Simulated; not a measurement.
**Angle-resolved view of the (100) face of fcc Al (6-atom slab)**

How far below the vacuum do the levels of the (100) face of fcc Al (6-atom slab) lie, and where along the normal do they sit?

What experiments report for this system:
- Work function, clean Al(100): 4.41 eV (quoted literature experimental value). Quoted in “Microstructure, Corrosion and Mechanical Properties of TiC Particles/Al-5Mg Composite Fillers for Tungsten Arc Welding of 5083 Aluminum Alloy”, 2019, pmc:6766326.
- Band energy, surface-state band bottom at Gamma-bar, energy below Fermi level: 2.76 eV (angle-resolved UPS (He I); sputtered and annealed clean single-crystal surface; Band bottom from a parabolic fit to the photoemission dispersion; Table II credits the experimental values to ref. 10). Quoted in “Theoretical analysis of the electronic structure of the stable and metastable c(2x2) phases of Na on Al(001): Comparison with angle-resolved ultra-violet photoemission spectra”, 1998, arxiv:cond-mat/9808012.

Program: an electronic-structure code. Level of theory: DFT, PBEsol, plane-wave PAW, scalar-relativistic; PAW set soft_1. Results are calculated unless marked as measured.

**1. Set-up**

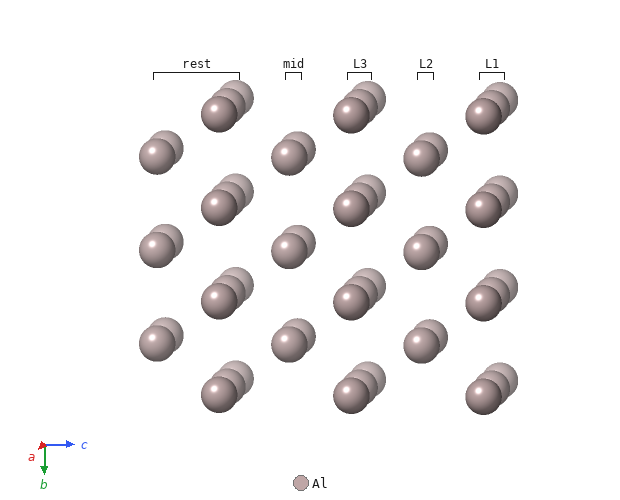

The cell as given, from the side, with the c axis across the page (aluminium light grey). 2×3×1 cells are drawn. Some periodic images of atoms are drawn too.

The cell holds 6 atoms: 6 Al. Cell: a = 2.864 Å, b = 2.864 Å, c = 24.125 Å, α = 90.0°, β = 90.0°, γ = 90.0°. It derives from Al. How the cell was made: stoichiometric; both faces alike; layers: 6. Regions: L1, 1 atom (1 Al); L2, 1 atom (1 Al); L3, 1 atom (1 Al); mid, 1 atom (1 Al); rest, 2 atoms (2 Al). Vacuum lies along c.

**2. Relaxation**

The cut or typed positions aren't at rest, and spectra shift with geometry, so the relaxation comes first. 2 atoms are held to stand for the bulk.

File input.yaml:

```yaml
crystal:
  lattice:
    - [2.8637824638, 0.0, 0.0]
    - [0.0, 2.8637824638, 0.0]
    - [0.0, 0.0, 24.125]
  atoms:
    - { symbol: Al, position: [0.0, 0.0, 0.70984456] }
    - { symbol: Al, position: [0.5, 0.5, 0.625906736] }
    - { symbol: Al, position: [0.0, 0.0, 0.541968912] }
    - { symbol: Al, position: [0.5, 0.5, 0.458031088] }
    - { symbol: Al, position: [0.0, 0.0, 0.374093264] }
    - { symbol: Al, position: [0.5, 0.5, 0.29015544] }
kpoints:
  mp_grid: { grid: [10, 10, 1] }
scf:
  occupations: { method: fermi_dirac, width: 0.05 }
  n_extra_bands: 8
hamiltonian:
  xc: pbesol
  pseudopotentials: { kind: paw, paw: { folder: soft_1 }, xc_functional: pbe }
output:
  forces: true
  write_potential: true
  volumetric_format: []
relax:
  f_tol: 0.03
  max_steps: 45
  constraints: [{ sites: [2, 3] }]
```

Command:

```bash
$ dft run input.yaml --threads 4 --pin off --max-ram 11264MiB --backend cpu --events-out ev --progress --plain --runs-dir out
```

Numbers of over 12 decimals in the logs are rounded to 6 here.

Log:

```text
scf.n_extra_bands = 8 over 9 filled bands (N_el = 18.0): the run solves 17 bands
Engine: dft, aarch64-unknown-linux-gnu
Pseudopotentials: kind: paw
Pseudopotential: Al, paw, valence charge 3, recommended cutoff 420 eV (normal), soft_1/Al.paw
Functional definition: PBEsol
  exchange = pbesol_x
  correlation = pbesol_c
Crystal: 6 atoms, lattice volume = 197.855 Å³
Basis set: ecut = 420 eV, 3877 PW (Γ), exchange–correlation on 40×40×324 points (8 copies of the dense FFT grid, shifted against one another)
Bands: 17, of which v1, the nominal top of the filled ones, is band 9 counted from 1 (8 counted from 0)
Symmetry: 16 space group operations
Space group: P4/nmm (ITA 129), of the structure as read, at distance tolerance 5.8e-5 Å
k-points: 21 of 100
Non-local potential: Al, projectors of the file, l = 0: 2, l = 1: 2, l = 2: 1
PAW form: soft (Blöchl's): semilocal exchange-correlation on the pseudo side does not see the compensation charge
PAW frozen core: Al, regenerated for the run's functional, and the local potential with it (the file was generated under x = pbe(κ = 0.804, μ = 0.219515), c = pbe(β = 0.066725))
PAW one-centre angular grid: Al, 110 points (default); XC on 64 Gauss nodes
Initial density: superposition of atomic densities (neutral atoms: chi_scale 0, normalization atom)
Initial wavefunctions: pseudopotential atomic-orbital guess
Functional: x = pbesol(κ = 0.804, μ = 0.123457), c = pbesol(β = 0.046)
SCF iter   1: F=—  HF=-3147.001312 eV  |F-HF|=—  |Δ(HF+E_count)|=         —  Δρ=1.92e-2  dr2=8.00e0  ethr=3.10e-3  ⟨swp⟩=8.9  Hψ=2742  notcnv=0  defer=3
preconditioner: auto → LDOS  [metal: Δε(μ)=0.013 eV  Ē_g=7.273 eV  σ=0.050 eV  W_gap=0.07  n_scr=14 (ndim 8)  ℏωp=11.2 eV  f_vac=0.369  D(μ)=4.05/eV (n_scr^D=14)  β→1.0]
SCF iter   2: F=—  HF=-3146.207899 eV  |F-HF|=—  |Δ(HF+E_count)|=   7.93e-1  Δρ=8.02e-3  dr2=3.08e-1  ethr=3.10e-3  ⟨swp⟩=3.7  Hψ=867  notcnv=0  defer=26
SCF iter   3: F=—  HF=-3146.192845 eV  |F-HF|=—  |Δ(HF+E_count)|=   1.51e-2  Δρ=2.68e-3  dr2=9.91e-2  ethr=1.71e-3  ⟨swp⟩=2.4  Hψ=607  notcnv=0  defer=26
SCF iter   4: F=—  HF=-3146.183246 eV  |F-HF|=—  |Δ(HF+E_count)|=   9.60e-3  Δρ=4.09e-4  dr2=7.85e-4  ethr=5.51e-4  ⟨swp⟩=2.7  Hψ=620  notcnv=0  defer=30
SCF iter   5: F=—  HF=-3146.183194 eV  |F-HF|=—  |Δ(HF+E_count)|=   5.19e-5  Δρ=8.18e-5  dr2=5.91e-5  ethr=4.36e-6  ⟨swp⟩=2.4  Hψ=637  notcnv=0  defer=29
SCF iter   6: F=-3146.183192 eV  HF=-3146.183195 eV  |F-HF|=3.18e-6  |Δ(HF+E_count)|=   1.48e-6  Δρ=2.36e-5  dr2=4.84e-6  ethr=1.25e-7  ⟨swp⟩=12.1  Hψ=2647  notcnv=0
SCF 1 converged in 6 iterations: F = -3146.183192 eV  dr2 = 4.84e-6
  Residual-converged pass: ⟨swp⟩=1.0  Hψ=441  notcnv=0  max |occ|·‖R‖ = 7.0e-9 eV (tolerance 1.0e-8 eV)  dr2=4.84e-6  dr2_onsite=2.84e-8  max |Δocc| = 2.3e-10
  greatest PAW one-centre occupation: 0.482 electrons in one spin orbital (limit 2), on the Al atom at site 5 (counted from 0), in its partial waves of l = 0
relax step   1: F+E_penalty+E_count = -3146.18319196 eV  Δ(F+E_penalty+E_count) = +0.000e0 eV  max|allowed force component| = 4.747e-2 eV/Å  Δτ_max = 0.0000 Å  (6 SCF iters, dr2 threshold 2.25e-5 eV, accepted)
Initial density: handed on by an earlier stage of this run
Initial wavefunctions: those handed on with the density
iter 1 solved again at ethr=1.45e-4 eV; its pass at ethr=3.10e-3 eV (dr2=2.61e-2 eV) is discarded
SCF iter   1: F=—  HF=-3146.186164 eV  |F-HF|=—  |Δ(HF+E_count)|=         —  Δρ=8.65e-4  dr2=2.57e-2  ethr=1.45e-4  ⟨swp⟩=1.6  Hψ=1538  notcnv=0  defer=31
preconditioner: auto → LDOS  [metal: Δε(μ)=0.092 eV  Ē_g=7.040 eV  σ=0.050 eV  W_gap=0.39  n_scr=14 (ndim 8)  ℏωp=11.2 eV  f_vac=0.381  D(μ)=3.04/eV (n_scr^D=12)  β→1.0]
SCF iter   2: F=—  HF=-3146.184580 eV  |F-HF|=—  |Δ(HF+E_count)|=   1.58e-3  Δρ=2.52e-4  dr2=5.47e-4  ethr=1.43e-4  ⟨swp⟩=1.6  Hψ=373  notcnv=0  defer=31
SCF iter   3: F=—  HF=-3146.184394 eV  |F-HF|=—  |Δ(HF+E_count)|=   1.86e-4  Δρ=1.03e-4  dr2=1.92e-4  ethr=3.04e-6  ⟨swp⟩=2.2  Hψ=567  notcnv=0  defer=31
SCF iter   4: F=—  HF=-3146.184388 eV  |F-HF|=—  |Δ(HF+E_count)|=   5.83e-6  Δρ=1.32e-5  dr2=8.08e-7  ethr=1.07e-6  ⟨swp⟩=1.5  Hψ=363  notcnv=0  defer=31
SCF iter   5: F=—  HF=-3146.184456 eV  |F-HF|=—  |Δ(HF+E_count)|=   6.74e-5  Δρ=6.13e-6  dr2=2.90e-7  ethr=5.56e-10  ⟨swp⟩=11.0  Hψ=2320  notcnv=0
SCF iter   6: F=-3146.184456 eV  HF=-3146.184456 eV  |F-HF|=1.37e-8  |Δ(HF+E_count)|=   3.99e-9  Δρ=1.46e-6  dr2=2.07e-8  ethr=5.56e-10  ⟨swp⟩=8.2  Hψ=2190  notcnv=0
SCF 2 converged in 6 iterations: F = -3146.184456 eV  dr2 = 2.07e-8
relax step   2: F+E_penalty+E_count = -3146.18445556 eV  Δ(F+E_penalty+E_count) = -1.264e-3 eV  max|allowed force component| = 2.078e-2 eV/Å  Δτ_max = 0.0362 Å  (6 SCF iters, accepted)
NSCF: frozen V_eff on 21 k-points
the band table was solved once a step of the walk had ended and its energy, with any forces and stress, was formed, with the checks that follow a solve (3435 applications of the Hamiltonian). They found nothing against the state; the energy, forces and stress were not computed again (output.eigenvalues in the input reference)
WARN: The output density's exchange-correlation potential varies sharply where the density is thin. Do not read a vacuum level from v_tot or v_xc, or from such a field of the output density. On a cell that repeats whose density bears no net charge and no dipole along the vacuum's axis use v_es (v_loc + v_h of the components); under efield.dipole_correction with no amplitude use v_es + v_field, which holds any externa [...]
SCF converged after 6 iterations
Free energy (F): -3146.184456 eV
Harris-Foulkes:  -3146.184456 eV  (|F-HF|=1.37e-8)
Internal energy: -3146.159757 eV  (E = F + TS)
E sigma→0 (E₀):  -3146.172106 eV
Entropy (-TS):   -0.024698 eV (-4.116 meV/atom)
Fermi energy:    1.870012 eV
--- Per-component energies (eV) ---
  E_band       = -41.840132
  E_kinetic    = 129.323825
  E_local      = -3422.707190  (includes V_loc(G=0)·N_el)
  E_nonlocal   = 60.835482
  E_hartree    = 1691.357400
  E_xc         = -220.941082
  E_vxc        = -171.486493  (∫ρ·V_xc dr)
  E_paw        = -2740.022428  (= ΣΔE_a)
  E_vpaw       = -20.515688  (= ΣTr[D̂ρ^β])
  E_aug_tail   = -0.000015  (compensation charges beyond the density's cutoff)
  E_ewald      = 1355.879415
  E_core_change = 0.114834  (= ΣΔE_core)
  E_smearing   = -0.024698  (= −TS)
  E_closure    = -0.000000  (closes the sum)
  Σ components = -3146.184456   (vs F -3146.184456, Δ=0.00e0)
--- Forces (eV/Å), atoms counted from 1 ---
  atom   1  Al     0.00000000     0.00000000    -0.02077992
  atom   2  Al     0.00000000     0.00000000    -0.00056507
  atom   3  Al     0.00000000     0.00000000     0.03692184
  atom   4  Al     0.00000000     0.00000000    -0.03692184
  atom   5  Al     0.00000000     0.00000000     0.00056507
  atom   6  Al     0.00000000     0.00000000     0.02077992
  max |Σ_I F_I| component: 8.08e-28 eV/Å
--- Band table (eV; the first three rows and the last of 21) ---
  k-point 0: bands = [... 5 lower, -1.8956, -0.3599, 2.3822, 4.4458, 5.8297, 6.1513, 7.3047, 7.6128, ... 4 higher]
  k-point 1: bands = [... 5 lower, -1.7211, -0.1929, 2.5463, 4.5987, 4.8179, 5.4475, 6.0012, 6.3363, ... 4 higher]
  k-point 2: bands = [... 5 lower, -1.2007, 0.3063, 2.0476, 2.7019, 3.0985, 3.7010, 5.0003, 5.2441, ... 4 higher]
  k-point 20: bands = [... 5 lower, 0.4681, 0.7522, 0.7522, 1.1142, 1.1142, 2.1332, 2.1332, 2.2138, ... 4 higher]
--- Relaxed structure (2 steps of the walk, 2 accepted, 0 SCFs on fresh bases) ---
  F+E_penalty+E_count = -3146.18445556 eV   max|allowed force component| = 2.078e-2 eV/Å
  atoms:
    - { symbol: Al, position: [0, 0, 0.711343] }
    - { symbol: Al, position: [0.5, 0.5, 0.627139] }
    - { symbol: Al, position: [0.0, 0.0, 0.541968912] }
    - { symbol: Al, position: [0.5, 0.5, 0.458031088] }
    - { symbol: Al, position: [0, 0, 0.372861] }
    - { symbol: Al, position: [0.5, 0.5, 0.288657] }
```

Wall time 3.4 s (4 threads of Arm Neoverse V1, shared host); peak memory 0.47 GiB.

Relaxation path:

| step | energy less that of the first step (eV) | largest force component (eV/Å) |
| --- | --- | --- |
| 1 | 0.0000 | 0.0475 |
| 2 | -0.0013 | 0.0208 |

The run keeps the 16 symmetry operations that it works with, so distortions that break them were not tested.

The atoms that moved most (Å):

| atom | dx | dy | dz | length |
| --- | --- | --- | --- | --- |
| Al6 | 0.000 | 0.000 | -0.036 | 0.036 |
| Al1 | 0.000 | 0.000 | 0.036 | 0.036 |
| Al2 | 0.000 | 0.000 | 0.030 | 0.030 |
| Al5 | 0.000 | 0.000 | -0.030 | 0.030 |

Final coordinates:

```xyz
6
Lattice="2.8638 0.0000 0.0000 0.0000 2.8638 0.0000 0.0000 0.0000 24.1250" Properties=species:S:1:pos:R:3
Al    0.0000    0.0000   17.1612
Al    1.4319    1.4319   15.1297
Al    0.0000    0.0000   13.0750
Al    1.4319    1.4319   11.0500
Al    0.0000    0.0000    8.9953
Al    1.4319    1.4319    6.9638
```

This step gave:

| Quantity | Value |
| --- | --- |
| free energy | -3146.1845 eV |
| energy at zero smearing | -3146.1721 eV |
| smearing term TS | 0.02470 eV |
| Fermi energy | 1.870 eV |
| symmetry operations | 16 |
| work function, upper face | 4.312 eV |
| work function, lower face | 4.312 eV |

The relaxation ends 0.2 meV an atom lower, with a largest force component of 0.021 eV/Å on the free atoms.

(Continued in part 2 of 3.)

[Logs are printed without paths, hosts, clocks, repeated set-up lines and the standing remarks that a program may print on its own settings, such as how far it seeks lower states.]

[Hosts, paths, dates, database ids (printed as entryN), source tags and the programs' standing remarks are cut or masked in the printed files.]

[Maps of the electrostatic potential energy from the program leave out the sawtooth potential of an applied field or a dipole correction, so their vacuum need not be flat; work functions include it.]
